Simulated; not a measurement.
## Geometry relaxation, with input and output: GaP

GaP (F-43m, 2 atoms in the cell), computed with DFT PBEsol, scalar-relativistic, plane waves, PAW, no spin polarisation.

The structure derives from an entry of the Crystallography Open Database. It belongs to a series of runs on one base structure; here: relaxed again at 2 GPa on a finer mesh. Figures and captions count atoms from 1; the log counts them from 0 in places.

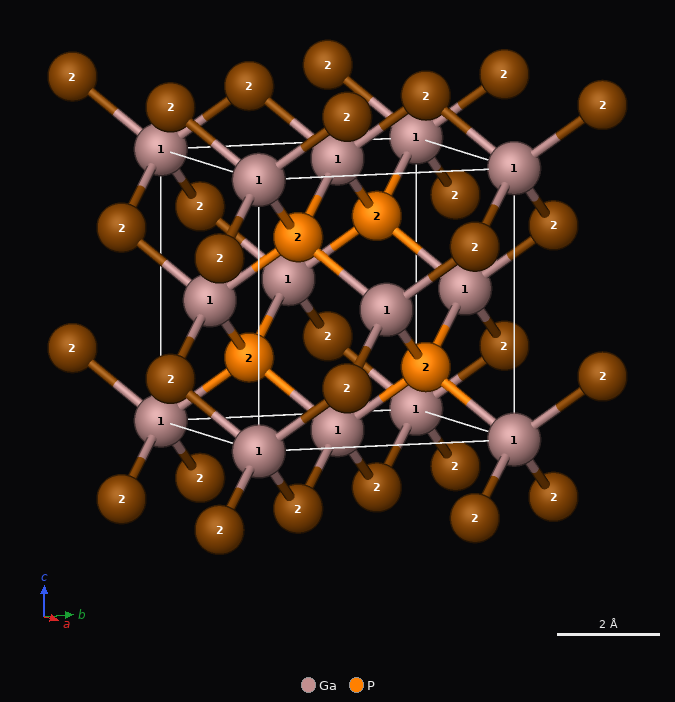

**Figure 1.** The input geometry (ball-and-stick view of the cell 4 times as large as that of the calculation, set on its symmetry axes, seen slightly off an axis; neighbours outside the cell are drawn fainter; atoms are numbered from 1 in the order of the input). Near neighbours in the crystal (not all of them lie inside the picture): Ga has 4 P at 2.34 Å; P has 4 Ga at 2.34 Å.

## Input
```yaml
crystal:
  lattice:
    - [0.0, 2.6990620725, 2.6990620725]
    - [2.6990620725, 0.0, 2.6990620725]
    - [2.6990620725, 2.6990620725, 0.0]
  atoms:
    - { symbol: Ga, position: [0.0, 0.0, 0.0] }
    - { symbol: P, position: [0.75, 0.75, 0.75] }
basis:
  ecutwfc: 420
kpoints:
  mp_grid: { grid: [10, 10, 10] }
hamiltonian:
  xc: pbesol
scf:
  occupations: { method: fixed }
output:
  forces: true
  stress: true
  eigenvalues: true
relax:
  adjacent_minimum: "off"
  f_tol: 0.001
  max_steps: 60
  cell: { stress_tol: 0.02, p_target: 2.0 }
```

Launched with:
```bash
dft run input.yaml --threads 1 --pin off --max-ram 3072MiB --backend cpu --events-out ev --progress --plain --runs-dir out
```

## Output
```
Engine: dft, aarch64-unknown-linux-gnu
Pseudopotentials: kind: paw
Pseudopotential: Ga, paw, valence charge 13, recommended cutoff 420 eV (normal), Ga.paw
Pseudopotential: P, paw, valence charge 5, recommended cutoff 420 eV (normal), P.paw
Functional definition: PBEsol
  exchange = pbesol_x
  correlation = pbesol_c
Crystal: 2 atoms, lattice volume = 39.325 Å³
Basis set: ecut = 420 eV, 749 PW (Γ), exchange–correlation on 54×54×54 points (8 copies of the dense FFT grid, shifted against one another)
Bands: 13, of which v1, the nominal top of the filled ones, is band 9 counted from 1 (8 counted from 0)
Symmetry: 24 space group operations
Space group: F-43m (ITA 216), of the structure as read, at distance tolerance 3.4e-5 Å
k-points: 47 of 1000 (time reversal used)
Non-local potential: Ga, projectors of the file, l = 0: 2, l = 1: 2, l = 2: 3, l = 3: 1
Non-local potential: P, projectors of the file, l = 0: 2, l = 1: 2, l = 2: 2
PAW form: soft (Blöchl's): semilocal exchange-correlation on the pseudo side does not see the compensation charge
PAW frozen core: Ga, regenerated for the run's functional, and the local potential with it (the file was generated under x = pbe(κ = 0.804, μ = 0.2195149727645171), c = pbe(β = 0.06672455060314922))
PAW frozen core: P, regenerated for the run's functional, and the local potential with it (the file was generated under x = pbe(κ = 0.804, μ = 0.2195149727645171), c = pbe(β = 0.06672455060314922))
PAW one-centre angular grid: Ga, 590 points (default); XC on 64 Gauss nodes
PAW one-centre angular grid: P, 110 points (default); XC on 64 Gauss nodes
Initial density: superposition of atomic densities (neutral atoms: chi_scale 0, normalization atom), corrected by the library's trained network
Initial wavefunctions: pseudopotential atomic-orbital guess
Functional: x = pbesol(κ = 0.804, μ = 0.12345679012345678), c = pbesol(β = 0.046)
SCF iter   1: F=—  HF=-4484.056733 eV  |F-HF|=—  |Δ(HF+E_count)|=         —  Δρ=4.56e-3  dr2=1.29e-2  ethr=1.77e-3  ⟨swp⟩=5.0  Hψ=3230  notcnv=0  defer=85
preconditioner: auto → none  [insulator: Δε(μ)=1.371 eV  Ē_g=15.560 eV  n_scr=14 (ndim 8)  ℏωp=25.1 eV  f_vac=0.010  ε∞_Penn≈3.6]
SCF iter   2: F=—  HF=-4484.051756 eV  |F-HF|=—  |Δ(HF+E_count)|=   4.98e-3  Δρ=1.79e-3  dr2=9.37e-4  ethr=7.16e-5  ⟨swp⟩=2.8  Hψ=1283  notcnv=0  defer=90
SCF iter   3: F=—  HF=-4484.051582 eV  |F-HF|=—  |Δ(HF+E_count)|=   1.74e-4  Δρ=5.05e-4  dr2=1.08e-4  ethr=5.21e-6  ⟨swp⟩=2.8  Hψ=1189  notcnv=0  defer=89
SCF iter   4: F=—  HF=-4484.051554 eV  |F-HF|=—  |Δ(HF+E_count)|=   2.81e-5  Δρ=2.59e-4  dr2=1.69e-5  ethr=6.00e-7  ⟨swp⟩=2.0  Hψ=1123  notcnv=0  defer=82
SCF iter   5: F=—  HF=-4484.051563 eV  |F-HF|=—  |Δ(HF+E_count)|=   8.46e-6  Δρ=3.83e-5  dr2=2.97e-7  ethr=9.38e-8  ⟨swp⟩=2.0  Hψ=755  notcnv=0  defer=72
SCF iter   6: F=-4484.051563 eV  HF=-4484.051563 eV  |F-HF|=1.37e-8  |Δ(HF+E_count)|=   3.05e-7  Δρ=8.23e-6  dr2=1.42e-8  ethr=5.56e-10  ⟨swp⟩=9.7  Hψ=3972  notcnv=0
SCF 1 converged in 6 iterations: F = -4484.051563 eV  dr2 = 1.42e-8
  greatest PAW one-centre occupation: 0.994 electrons in one spin orbital (limit 2), on the Ga atom at site 0 (counted from 0), in its partial waves of l = 2
relax step   1: F+E_penalty+E_count = -4484.05156279 eV  Δ(F+E_penalty+E_count) = +0.000e0 eV  max|allowed force component| = 2.498e-16 eV/Å  Δτ_max = 0.0000 Å  P = +1.997 GPa  Ω = 39.325 Å³  (6 SCF iters, dr2 threshold 1.00e-7 eV, accepted)
Initial density: handed on by an earlier stage of this run
Initial wavefunctions: pseudopotential atomic-orbital guess (no wavefunctions were taken with the density)
iter 1 solved again at ethr=1.31e-6 eV; its pass at ethr=3.10e-3 eV (dr2=2.35e-4 eV) is discarded
SCF iter   1: F=—  HF=-4484.051561 eV  |F-HF|=—  |Δ(HF+E_count)|=         —  Δρ=8.28e-6  dr2=1.57e-8  ethr=1.31e-6  ⟨swp⟩=2.8  Hψ=4816  notcnv=0  defer=92
eigensolver tolerance schedule: the retry pair's looser diagonalisation over-reported the residual by 14988.14 of it (diagonalisation noise at an unbounded share of the residual, at the tolerance the schedule requests for it); recorded, not acted on — ethr = c·dr2/N_el stays at c = 1.0e-1
preconditioner: auto → none  [insulator: Δε(μ)=1.431 eV  Ē_g=15.572 eV  n_scr=14 (ndim 8)  ℏωp=25.1 eV  f_vac=0.003  ε∞_Penn≈3.6]
SCF iter   2: F=—  HF=-4484.051563 eV  |F-HF|=—  |Δ(HF+E_count)|=   1.37e-6  Δρ=1.17e-6  dr2=2.66e-10  ethr=8.71e-11  ⟨swp⟩=3.9  Hψ=1451  notcnv=0  defer=84
SCF iter   3: F=—  HF=-4484.051563 eV  |F-HF|=—  |Δ(HF+E_count)|=  2.73e-11  Δρ=9.06e-7  dr2=1.29e-10  ethr=1.48e-12  ⟨swp⟩=2.1  Hψ=1031  notcnv=0  defer=84
SCF iter   4: F=—  HF=-4484.051563 eV  |F-HF|=—  |Δ(HF+E_count)|=  6.09e-11  Δρ=2.80e-7  dr2=4.72e-11  ethr=1.00e-12  ⟨swp⟩=2.0  Hψ=1034  notcnv=0  defer=84
SCF iter   5: F=-4484.051563 eV  HF=-4484.051563 eV  |F-HF|=9.09e-13  |Δ(HF+E_count)|=  2.09e-11  Δρ=6.49e-8  dr2=2.52e-12  ethr=1.00e-12  ⟨swp⟩=10.2  Hψ=4694  notcnv=0
SCF 2 converged in 5 iterations: F = -4484.051563 eV  dr2 = 2.52e-12
relax step   2: F+E_penalty+E_count = -4484.05156280 eV  Δ(F+E_penalty+E_count) = -7.642e-9 eV  max|allowed force component| = 2.683e-16 eV/Å  Δτ_max = 0.0000 Å  P = +1.997 GPa  Ω = 39.325 Å³  stress off target by 3.38e-3 GPa  SCF on the basis re-selected at this cell (its energy is not comparable with the rows above)  (5 SCF iters)
```

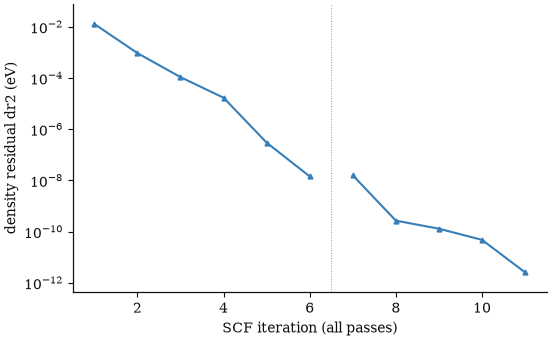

**Figure 2.** Convergence of the self-consistent field: density residual dr2 against the SCF iteration. The dotted lines part the SCF passes of the relaxation: geometry steps, rejected trials and re-solves on a re-selected basis. The passes take 6 and 5 iterations.

```
basis re-selected at this cell: Δ(F+E_penalty+E_count) = -7.642e-9 eV, ΔP = +0.000 GPa vs the last step (what re-selecting the basis moved, of the pressure what is left beyond the Pulay correction that the steps carried, after the strain that the cell walked since its last selection, with what the two solves' SCF thresholds leave and, on support functions, any second-order correction that the steps lacked; it is no measure of the basis error at this ecutwfc). This SCF's stress stands 3.38e-3 GPa from its target on what of the cell is left free (relax.cell.stress_tol is 2.00e-2 GPa) and its largest allowed force component is 2.68e-16 eV/Å (relax.f_tol is 1.00e-3 eV/Å): within both
SCF converged after 5 iterations
Free energy (F): -4484.051563 eV
Harris-Foulkes:  -4484.051563 eV  (|F-HF|=9.09e-13)
Internal energy: -4484.051563 eV  (E = F + TS)
E sigma→0 (E₀):  -4484.051563 eV
Fermi energy:    7.365624 eV
--- Per-component energies (eV) ---
  E_band       = -54.938414
  E_kinetic    = 187.012821
  E_local      = -2182.238740  (includes V_loc(G=0)·N_el)
  E_nonlocal   = 460.090931
  E_hartree    = 1009.159391
  E_xc         = -130.147659
  E_vxc        = -119.624403  (∫ρ·V_xc dr)
  E_paw        = -2503.456246  (= ΣΔE_a)
  E_vpaw       = -418.497736  (= ΣTr[D̂ρ^β])
  E_aug_tail   = -0.000118  (compensation charges beyond the density's cutoff)
  E_ewald      = -1325.381016
  E_core_change = 0.909074  (= ΣΔE_core)
  E_smearing   = -0.000000  (= −TS)
  E_closure    = -0.000000  (closes the sum)
  Σ components = -4484.051563   (vs F -4484.051563, Δ=0.00e0)
--- Forces (eV/Å), atoms counted from 1 ---
  atom   1  Ga    -0.00000000     0.00000000     0.00000000
  atom   2  P      0.00000000    -0.00000000     0.00000000
  max |Σ_I F_I| component: 1.30e-16 eV/Å
--- Stress (GPa, compression-positive) ---
        1.996625      -0.000000      -0.000000
        0.000000       1.996625       0.000000
       -0.000000       0.000000       1.996625
  P = ⅓ Tr σ = 1.9966 GPa (19.966 kbar)
--- Band table (eV; the first three rows and the last of 47) ---
  k-point 0: bands = ["-7.2401", "-7.2401", "-7.2401", "-7.1308", "-7.1308", "-5.3771", "7.3656", "7.3656", "7.3656", "9.3479", "11.1749", "11.1749", "11.1749"]
  k-point 1: bands = ["-7.2507", "-7.2367", "-7.2367", "-7.1309", "-7.1309", "-5.2411", "6.1626", "7.2010", "7.2010", "9.8707", "11.4234", "11.4234", "11.5400"]
  k-point 2: bands = ["-7.2761", "-7.2284", "-7.2284", "-7.1304", "-7.1304", "-4.8470", "4.2992", "6.8479", "6.8479", "9.7188", "11.8964", "11.8964", "12.9468"]
  k-point 46: bands = ["-7.3513", "-7.1945", "-7.1744", "-7.1506", "-7.1192", "-2.1481", "0.6209", "3.6790", "3.8103", "11.3449", "11.6111", "14.1526", "14.1728"]
--- Relaxed structure (1 steps of the walk, 1 accepted, 1 SCFs on fresh bases) ---
  F+E_penalty+E_count = -4484.05156280 eV   max|allowed force component| = 2.683e-16 eV/Å   (the final SCF, on the basis selected at the relaxed cell)
  cell:  # Å, volume = 39.3250 Å³
    - [0.0, 2.6990620725, 2.6990620725]
    - [2.6990620725, 0.0, 2.6990620725]
    - [2.6990620725, 2.6990620725, 0.0]
  atoms:
    - { symbol: Ga, position: [0.0, 0.0, 0.0] }
    - { symbol: P, position: [0.75, 0.75, 0.75] }
```

## Trajectory as extended XYZ (Å, eV, eV/Å), 2 frames, from step=1 to step=2
```
2
Lattice="0.0000 2.6991 2.6991 2.6991 0.0000 2.6991 2.6991 2.6991 0.0000" Properties=species:S:1:pos:R:3:forces:R:3 step=1 energy=-4484.05156 pressure_GPa=2.00
Ga    0.0000    0.0000    0.0000    0.0000   0.0000   0.0000
P     4.0486    4.0486    4.0486    0.0000   0.0000   0.0000
2
Lattice="0.0000 2.6991 2.6991 2.6991 0.0000 2.6991 2.6991 2.6991 0.0000" Properties=species:S:1:pos:R:3:forces:R:3 step=2 energy=-4484.05156 pressure_GPa=2.00
Ga    0.0000    0.0000    0.0000    0.0000   0.0000   0.0000
P     4.0486    4.0486    4.0486    0.0000   0.0000   0.0000
```

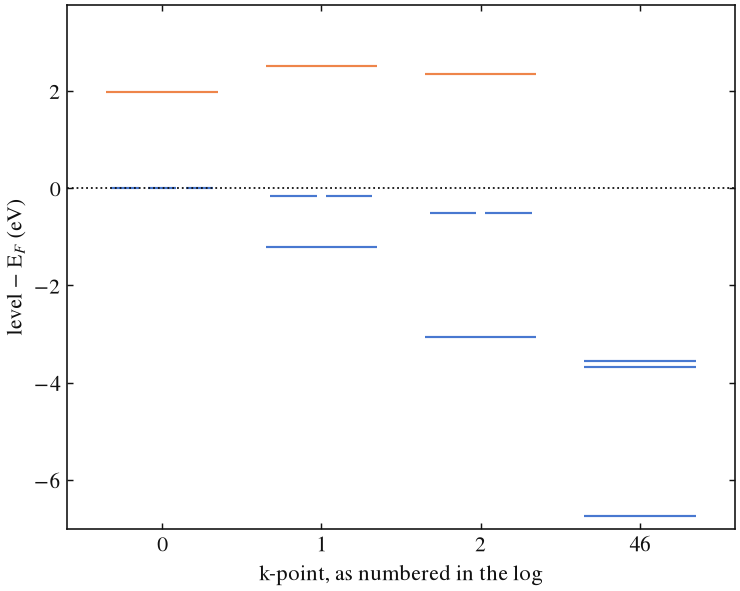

**Figure 3.** Kohn–Sham levels near the Fermi level (dotted) at the few k-points that the log prints; levels within 0.02 eV of each other stand side by side. Among these points the highest filled and lowest empty levels are 1.98 eV apart; the gap on the full mesh, 1.43 eV, has an edge at a point that isn't printed.

## Summary

```json
{"quantity": "outcome", "value": "converged"}
{"quantity": "space group (tolerance 0.01 Å)", "value": "F-43m (216)"}
{"quantity": "electrons treated", "value": "18"}
{"quantity": "free energy", "value": "−4484.0516 eV"}
{"quantity": "Fermi energy", "value": "7.366 eV"}
{"quantity": "gap on the k-point mesh", "value": "1.43 eV"}
{"quantity": "pressure", "value": "2.00 GPa"}
{"quantity": "final volume", "value": "39.32 Å³"}
{"quantity": "largest force (length of the vector) at the end", "value": "under 0.001 eV/Å"}
{"quantity": "final cell", "value": "a = 3.817 Å, b = 3.817 Å, c = 3.817 Å, α = 60.00°, β = 60.00°, γ = 60.00°"}
{"quantity": "hardware", "value": "1 thread of Arm Neoverse V2, 24 GiB of memory available, shared host"}
{"quantity": "wall time", "value": "6.2 s"}
{"quantity": "peak memory", "value": "0.32 GiB"}
```
